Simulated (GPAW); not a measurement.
AlP (F-43m): refractive index against wavelength

The refractive index of AlP (F-43m) below the direct gap (3.34 eV on the mesh) is read from one computed spectrum, n = √(Re ε).

Cell: a, b, c = 3.854, 3.854, 3.854 Å (primitive vectors), 2 atoms.

Method: GPAW 26.7.0, PBE, RPA, k-mesh 16×16×16, local fields up to 50 eV, Lorentzian half width 0.15 eV.

Launch of the response step: `OMP_NUM_THREADS=1 python df.py`. The run took 54 s, its band step included, on 1 thread of Arm Neoverse V2 (shared host).

| wavelength (nm) | photon energy E (eV) | n |
| --- | --- | --- |
| 1550 | 0.800 | 2.7887 |
| 1310 | 0.946 | 2.8018 |
| 1064 | 1.165 | 2.8262 |
| 850 | 1.459 | 2.8689 |
| 700 | 1.771 | 2.9295 |
| 633 | 1.959 | 2.9749 |
| 532 | 2.331 | ? |

In the single-oscillator model n² − 1 = E₀E_d/(E₀² − E²), so 1/(n² − 1) = E₀/E_d − E²/(E₀E_d) is linear in E².

Working, on the rows shown:

| x = E² (eV²) | y = 1/(n² − 1) |
| --- | --- |
| 0.639837 | 0.147561 |
| 0.895757 | 0.145984 |
| 1.35784 | 0.143115 |
| 2.12762 | 0.138301 |
| 3.13716 | 0.131892 |
| 3.83641 | 0.127388 |

Means: x̄ = 1.9991, ȳ = 0.13904. Σ(x − x̄)(y − ȳ) = -0.05149, Σ(x − x̄)² = 8.164. Slope = -0.05149 / 8.164 = -0.006308; intercept = ȳ − slope · x̄ = 0.15165. Turned back into n, the line misses the rows shown by at most 0.00066.

Task: Predict the last column of the withheld row from the fit.

Result: At x = 5.4314 the line gives y = 0.11739, that is 3.0852. The run gave 3.0917, so the extrapolation is off by 0.0065, 2 % of the range in the table.

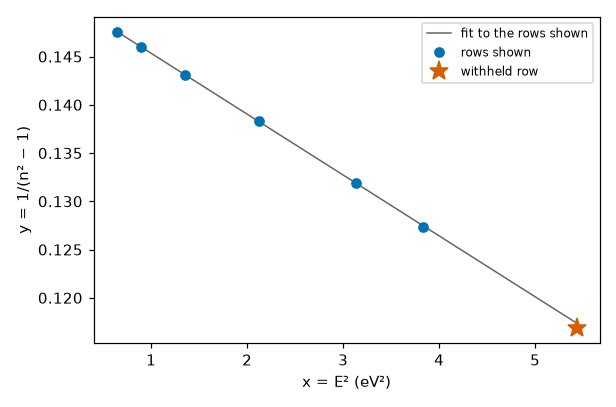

Refitted with all rows, the slope is -0.006396 and the intercept 0.15179. These give E₀ = √(intercept/−slope) = 4.87 eV and E_d = E₀/intercept = 32.1 eV; E₀ is 1.5 times the direct gap. The electronic limit at long wavelengths, without lattice vibrations, is n = √(1 + 1/intercept) = 2.755. The cell comes from an older database entry, whose edges can be off by a per cent or so. Excitons are left out; PBE gaps are as a rule too small. The values come from a sum over the points of one k-mesh and carry its error, which grows as the direct gap shrinks.
